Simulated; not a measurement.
# Electron bands of Ba₂NH by LDA, PBE and RPBE

Ba₂NH, trigonal, space group R3̄m (No. 166), a = 4.026 Å and c = 20.493 Å. The same cell and path were run with LDA, PBE and RPBE. Each set has its zero at its own valence-band top.

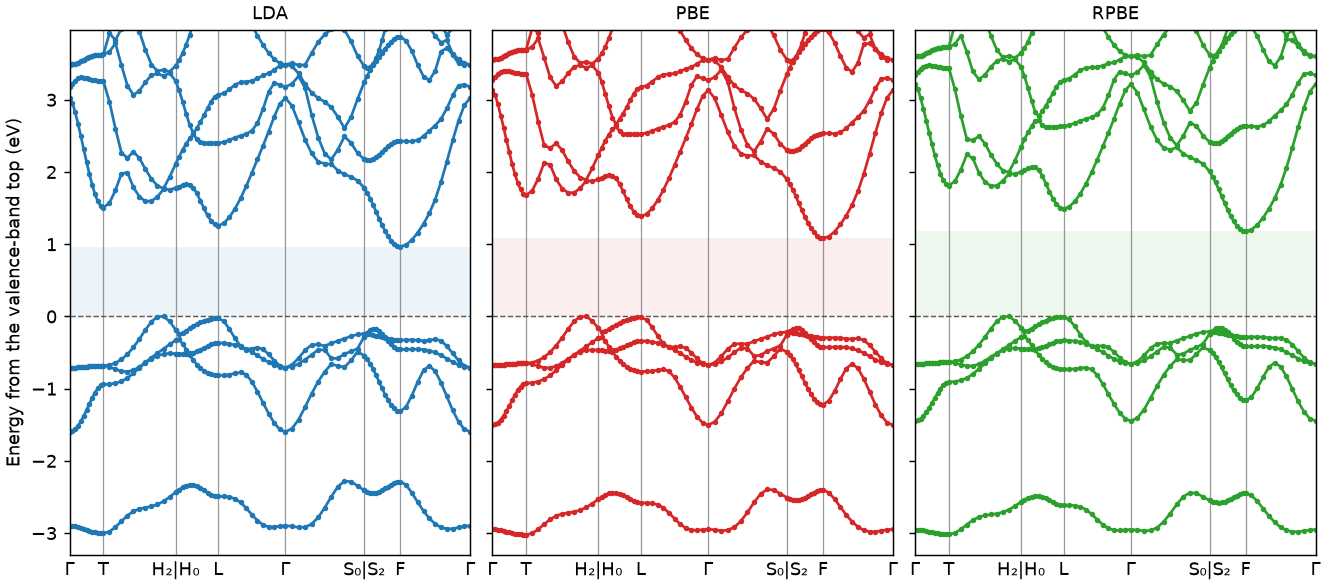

| functional | gap on the path (eV) | smallest vertical gap (eV) | valence top | conduction bottom |
| --- | --- | --- | --- | --- |
| LDA | 0.97 | 1.28 | between H₂ and T (about 17 % of the way from H₂) | F |
| PBE | 1.08 | 1.38 | between H₂ and T (about 17 % of the way from H₂) | F |
| RPBE | 1.18 | 1.46 | between H₂ and T (about 17 % of the way from H₂) | F |

RPBE gives the widest gap on this path, 1.18 eV, and LDA the narrowest, 0.97 eV: 0.21 eV apart. Both band edges stay at the same points. The run leaves out spin–orbit coupling, which splits some of these bands by up to a few tenths of an eV.

Unless a measurement is named, the values are calculated.

Wall times of the underlying runs (SCF, bands and DOS, Ba2HN, 4 atoms, k-mesh 8×8×8, cutoff 420 eV, dense mesh 14×14×14), all on 2 threads of Arm Neoverse V2, shared host:

| level | wall time |
| --- | --- |
| PBE | 17 s |
| RPBE | 16 s |
| LDA | 16 s |
